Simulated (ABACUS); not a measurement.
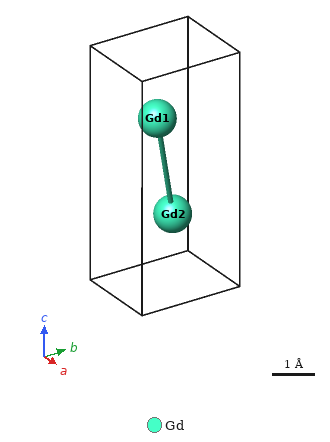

**Figure 1.** The structure (ball-and-stick view of the cell of the calculation, seen slightly off an axis; atoms are numbered from 1 in the order of the input).

# Gd: single-point calculation at one volume of an equation of state (part 1 of 2)

System: Gd (P6₃/mmc, 2 atoms in the cell).
Method: Kohn-Sham DFT of a periodic cell, RPBE, PseudoDojo NC SR 0.4.1 PBE standard, lanthanides 3+ (f in core), no spin polarisation (ABACUS 3.10.1).

The structure derives from an entry of the Crystallography Open Database. It belongs to a series of runs on one base structure; here: volume scaled by 1.06.

Input file:
```python
"""ABACUS run from a structure file: ASE reads it, the script writes STRU, KPT and INPUT."""
import re
import subprocess
import spglib
from ase import Atoms
from ase.io import read
from ase.units import Bohr

atoms = read("Gd.cif")
cell, frac, numbers = spglib.standardize_cell((atoms.cell[:], atoms.get_scaled_positions(), atoms.numbers), to_primitive=True, symprec=1e-4)
atoms = Atoms(numbers=numbers, cell=cell, scaled_positions=frac, pbc=True)  # the primitive cell
atoms = atoms[(-atoms.numbers).argsort(kind="stable")]  # ABACUS lists atoms element by element
pseudo = {'Gd': 'Gd.upf'}
orbital = {}
magmoms = None
kmesh = [6, 6, 4]
params = {
    'suffix': 'Gd',
    'calculation': 'scf',
    'basis_type': 'pw',
    'pseudo_dir': './',
    'symmetry': 1,
    'dft_functional': 'GGA_X_RPBE+GGA_C_PBE',
    'ecutwfc': 52,
    'pseudo_rcut': 10,
    'nspin': 1,
    'nbands': 15,
    'ks_solver': 'dav',
    'smearing_method': 'fd',
    'smearing_sigma': 0.00367493,
    'scf_thr': 1e-08,
    'scf_nmax': 100,
    'mixing_type': 'broyden',
    'mixing_beta': 0.7,
    'cal_force': 1,
    'cal_stress': 1,
    'kpar': 4,
}

symbols = atoms.get_chemical_symbols()
elements = list(dict.fromkeys(symbols))
lines = ["ATOMIC_SPECIES"] + [f"{e} {atoms.get_masses()[symbols.index(e)]:.4f} {pseudo[e]}" for e in elements]
if orbital:
    lines += ["", "NUMERICAL_ORBITAL"] + [orbital[e] for e in elements]
lines += ["", "LATTICE_CONSTANT", f"{1 / Bohr:.10f}", "", "LATTICE_VECTORS"]
lines += [" ".join(f"{x:.10f}" for x in v) for v in atoms.cell]
lines += ["", "ATOMIC_POSITIONS", "Direct"]
for e in elements:
    lines += ["", e, "0.0", str(symbols.count(e))]
    for i, p in enumerate(atoms.get_scaled_positions(wrap=False)):
        if symbols[i] == e:
            mag = "" if magmoms is None else " mag " + " ".join(str(x) for x in (magmoms[i] if isinstance(magmoms[i], list) else [magmoms[i]]))
            lines.append(" ".join(f"{x:.10f}" for x in p) + " 1 1 1" + mag)
open("STRU", "w").write("\n".join(lines) + "\n")
open("KPT", "w").write("K_POINTS\n0\nGamma\n%d %d %d 0 0 0\n" % tuple(kmesh))
open("INPUT", "w").write("INPUT_PARAMETERS\n" + "".join(f"{k:<20s}{v}\n" for k, v in params.items()))

done = subprocess.run(['mpirun', '-np', '4', 'abacus'])
if done.returncode:
    raise SystemExit(done.returncode)
log = open("OUT.Gd/running_scf.log").read()
print("final energy (eV):", re.findall(r"FINAL_ETOT_IS (\S+)", log))
```

File Gd.cif:
```
data_Gd
_cell_length_a 3.70731222
_cell_length_b 3.70731222
_cell_length_c 5.89601311
_cell_angle_alpha 90.00000000
_cell_angle_beta 90.00000000
_cell_angle_gamma 120.00000000
_space_group_name_H-M_alt 'P6_3/mmc'
_space_group_name_Hall '-P 6c 2c'
_space_group_IT_number 194
loop_
_space_group_symop_operation_xyz
'x,y,z'
'-x,-y,-z'
'x-y,x,z+1/2'
'-x+y,-x,-z+1/2'
'-y,x-y,z'
'y,-x+y,-z'
'-x,-y,z+1/2'
'x,y,-z+1/2'
'-x+y,-x,z'
'x-y,x,-z'
'y,-x+y,z+1/2'
'-y,x-y,-z+1/2'
'-y,-x,-z+1/2'
'y,x,z+1/2'
'-x,-x+y,-z'
'x,x-y,z'
'-x+y,y,-z+1/2'
'x-y,-y,z+1/2'
'y,x,-z'
'-y,-x,z'
'x,x-y,-z+1/2'
'-x,-x+y,z+1/2'
'x-y,-y,-z'
'-x+y,y,z'
loop_
_atom_site_label
_atom_site_type_symbol
_atom_site_symmetry_multiplicity
_atom_site_Wyckoff_symbol
_atom_site_fract_x
_atom_site_fract_y
_atom_site_fract_z
_atom_site_occupancy
Gd1 Gd 2 c 0.6666666667 0.3333333333 0.7500000000 1
```

File INPUT:
```
INPUT_PARAMETERS
suffix              Gd
calculation         scf
basis_type          pw
pseudo_dir          ./
symmetry            1
dft_functional      GGA_X_RPBE+GGA_C_PBE
ecutwfc             52
pseudo_rcut         10
nspin               1
nbands              15
ks_solver           dav
smearing_method     fd
smearing_sigma      0.00367493
scf_thr             1e-08
scf_nmax            100
mixing_type         broyden
mixing_beta         0.7
cal_force           1
cal_stress          1
kpar                4
```

File STRU:
```
ATOMIC_SPECIES
Gd 157.2500 Gd.upf

LATTICE_CONSTANT
1.8897261258

LATTICE_VECTORS
3.7073122200 0.0000000000 0.0000000000
-1.8536561100 3.2106265623 0.0000000000
0.0000000000 0.0000000000 5.8960131100

ATOMIC_POSITIONS
Direct

Gd
0.0
2
0.6666666667 0.3333333333 0.7500000000 1 1 1
0.3333333333 0.6666666667 0.2500000000 1 1 1
```

File KPT:
```
K_POINTS
0
Gamma
6 6 4 0 0 0
```

Launched with:
```bash
OMP_NUM_THREADS=1 python run_abacus.py > log
```

The program's output:
```
ABACUS v3.10.1

               Atomic-orbital Based Ab-initio Computation at UStc

 ------------------------------------------------------------------------------------

 READING GENERAL INFORMATION
                           global_out_dir = OUT.Gd/
                           global_in_card = INPUT
                               pseudo_dir = ./
                              orbital_dir =
                                    DSIZE = 4
                                    GSIZE = 1

 READING UNITCELL INFORMATION
                                    ntype = 1
                  lattice constant (Bohr) = 1.88973
              lattice constant (Angstrom) = 1

 READING ATOM TYPE 1
                               atom label = Gd
                      L=0, number of zeta = 1
                      L=1, number of zeta = 1
                      L=2, number of zeta = 1
             number of atom for this type = 2

                        TOTAL ATOM NUMBER = 2
DIRECT COORDINATES
    atom                   x                   y                   z     mag                  vx                  vy                  vz
taud_Gd1            0.6666666667        0.3333333333        0.7500000000  0.0000        0.0000000000        0.0000000000        0.0000000000
taud_Gd2            0.3333333333        0.6666666667        0.2500000000  0.0000        0.0000000000        0.0000000000        0.0000000000

                          Volume (Bohr^3) = 473.592
                             Volume (A^3) = 70.179

 Lattice vectors: (Cartesian coordinate: in unit of a_0)
             +3.70731                  +0                  +0
             -1.85366            +3.21063                  +0
                   +0                  +0            +5.89601
 Reciprocal vectors: (Cartesian coordinate: in unit of 2 pi/a_0)
            +0.269737           +0.155733                  -0
                   -0           +0.311466                  -0
                   +0                  -0           +0.169606
 The esolver type has been set to : ksdft_pw

                PAO radial cut off (Bohr) = 10

 Read in pseudopotential file is Gd.upf
                     pseudopotential type = NC
          exchange-correlation functional = PBE
                 nonlocal core correction = 1
                        valence electrons = 11
                                     lmax = 3
                           number of zeta = 4
                     number of projectors = 7
                           L of projector = 0
                           L of projector = 0
                           L of projector = 1
                           L of projector = 1
                           L of projector = 2
                           L of projector = 2
                           L of projector = 3
 XC functional updated to : GGA_X_RPBE+GGA_C_PBE
          exchange-correlation functional = GGA_X_RPBE+GGA_C_PBE
     initial pseudo atomic orbital number = 20

 SETUP THE ELECTRONS NUMBER
            electron number of element Gd = 11
      total electron number of element Gd = 22
            AUTOSET number of electrons:  = 22
                           occupied bands = 11
                                   NBANDS = 15
                                   NLOCAL = 18

%%%%%%%%%%%%%%%%%%%%%%%%%%%%%%%%%%%%%%%%%%%%%%%%%%%%%%%%%%%%%%%%%%%%%%%%%%%%%%%%%%%%%%%%%%%%%%%%%%%%%%%%%%
 Warning: the number of valence electrons in pseudopotential > 10 for Gd: [Xe] 4f7 5d1 6s2
 Pseudopotentials with additional electrons can yield (more) accurate outcomes, but may be less efficient.
 If you're confident that your chosen pseudopotential is appropriate, you can safely ignore this warning.
%%%%%%%%%%%%%%%%%%%%%%%%%%%%%%%%%%%%%%%%%%%%%%%%%%%%%%%%%%%%%%%%%%%%%%%%%%%%%%%%%%%%%%%%%%%%%%%%%%%%%%%%%%

 SETUP THE PLANE WAVE BASIS
 energy cutoff for charge/potential (unit:Ry) = 208
            fft grid for charge/potential = [ 36, 36, 54 ]
                        fft grid division = [ 1, 1, 1 ]
        big fft grid for charge/potential = [ 36, 36, 54 ]
                                     nbxx = 69984
                                     nrxx = 69984

 SETUP PLANE WAVES FOR CHARGE/POTENTIAL
                    number of plane waves = 24021
                         number of sticks = 703

 PARALLEL PW FOR CHARGE/POTENTIAL
     PROC   COLUMNS(POT)             PW
        1            703          24021
 --------------- sum -------------------
        1            703          24021
                            number of |g| = 1186
                                  max |g| = 18.8067
                                  min |g| = 0

----------- Double Check Mixing Parameters Begin ------------
mixing_type: broyden
mixing_beta: 0.7
mixing_gg0: 1
mixing_gg0_min: 0.1
mixing_ndim: 8
----------- Double Check Mixing Parameters End ------------

 LATTICE VECTORS: (CARTESIAN COORDINATE: IN UNIT OF A0)
             +3.70731                  +0                  +0
             -1.85366            +3.21063                  +0
                   +0                  +0            +5.89601
                       right hand lattice = 1
                                   NORM_A = 3.70731
                                   NORM_B = 3.70731
                                   NORM_C = 5.89601
                           ALPHA (DEGREE) = 90
                           BETA  (DEGREE) = 90
                           GAMMA (DEGREE) = 120

 The lattice vectors have been changed (STRU_SIMPLE.cif)

(for optimal symmetric configuration:)
                             BRAVAIS TYPE = 4
                     BRAVAIS LATTICE NAME = 04. Hexagonal cell
                                    ibrav = 4
                                    IBRAV = 4
                                  BRAVAIS = HEXAGONAL CELL
                       LATTICE CONSTANT A = 3.70731
                                C/A RATIO = 1.59037
Original cell was already a primitive cell.
                        ROTATION MATRICES = 24
              PURE POINT GROUP OPERATIONS = 12
                   SPACE GROUP OPERATIONS = 24
                                       C2 = 3
                                       C3 = 2
                                       C4 = 0
                                       C6 = 0
                                       S1 = 3
                                       S3 = 0
                                       S4 = 0
                                       S6 = 2
                              POINT GROUP = D_3d
                                       C2 = 7
                                       C3 = 2
                                       C4 = 0
                                       C6 = 2
                                       S1 = 7
                                       S3 = 2
                                       S4 = 0
                                       S6 = 2
               POINT GROUP IN SPACE GROUP = D_6h

 SETUP K-POINTS
                                    nspin = 1
                   Input type of k points = Monkhorst-Pack(Gamma)
                                   nkstot = 144
                       right hand lattice = 1
(for reciprocal lattice: )
                             BRAVAIS TYPE = 4
                     BRAVAIS LATTICE NAME = 04. Hexagonal cell
                                    ibrav = 4
                       right hand lattice = 1
(for k-lattice: )
                             BRAVAIS TYPE = 4
                     BRAVAIS LATTICE NAME = 04. Hexagonal cell
                                    ibrav = 4
                       right hand lattice = 1
                        ROTATION MATRICES = 24
                               nkstot_ibz = 21
K-POINTS REDUCTION ACCORDING TO SYMMETRY
     IBZ    DIRECT_X    DIRECT_Y    DIRECT_Z  WEIGHT  ibz2bz
       1  0.00000000  0.00000000  0.00000000  0.0069       0
       2 -0.16666667  0.16666667  0.00000000  0.0417       1
       3 -0.33333333  0.33333333  0.00000000  0.0417       2
       4  0.50000000  0.50000000  0.00000000  0.0208       3
       5 -0.16666667  0.33333333  0.00000000  0.0417       7
       6  0.50000000  0.33333333  0.00000000  0.0833       8
       7  0.33333333  0.33333333  0.00000000  0.0139      14
       8  0.00000000  0.00000000  0.25000000  0.0139      36
       9 -0.16666667  0.16666667  0.25000000  0.0833      37
      10 -0.33333333  0.33333333  0.25000000  0.0833      38
      11  0.50000000  0.50000000  0.25000000  0.0417      39
      12 -0.16666667  0.33333333  0.25000000  0.0833      43
      13  0.50000000  0.33333333  0.25000000  0.1667      44
      14  0.33333333  0.33333333  0.25000000  0.0278      50
      15  0.00000000  0.00000000  0.50000000  0.0069      72
      16 -0.16666667  0.16666667  0.50000000  0.0417      73
      17 -0.33333333  0.33333333  0.50000000  0.0417      74
      18  0.50000000  0.50000000  0.50000000  0.0208      75
      19 -0.16666667  0.33333333  0.50000000  0.0417      79
      20  0.50000000  0.33333333  0.50000000  0.0833      80
      21  0.33333333  0.33333333  0.50000000  0.0139      86

                               nkstot now = 21
[... K-POINTS DIRECT COORDINATES: 21 rows ...]

           k-point number in this process = 6
       minimum distributed K point number = 5
[... stars of the k points ...]

[... K-POINTS CARTESIAN COORDINATES: 6 rows ...]

[... K-POINTS DIRECT COORDINATES: 6 rows ...]

 SETUP PLANE WAVES FOR WAVE FUNCTIONS
     energy cutoff for wavefunc (unit:Ry) = 52
              fft grid for wave functions = [ 36, 36, 54 ]
                    number of plane waves = 4235
                         number of sticks = 223

 PARALLEL PW FOR WAVE FUNCTIONS
     PROC   COLUMNS(POT)             PW
        1            223           4235
 --------------- sum -------------------
        1            223           4235

 SETUP NONLOCAL PSEUDOPOTENTIALS IN PLANE WAVE BASIS
 Gd non-local projectors:
 projector 1 L=0
 projector 2 L=0
 projector 3 L=1
 projector 4 L=1
 projector 5 L=2
 projector 6 L=2
 projector 7 L=3
      TOTAL NUMBER OF NONLOCAL PROJECTORS = 50

 Init Non-Local PseudoPotential table :
 Init Non-Local-Pseudopotential done.

                                     npwx = 3038

 Make real space PAO into reciprocal space.
       max mesh points in Pseudopotential = 1001
     dq(describe PAO in reciprocal space) = 0.01
                                    max q = 870
```
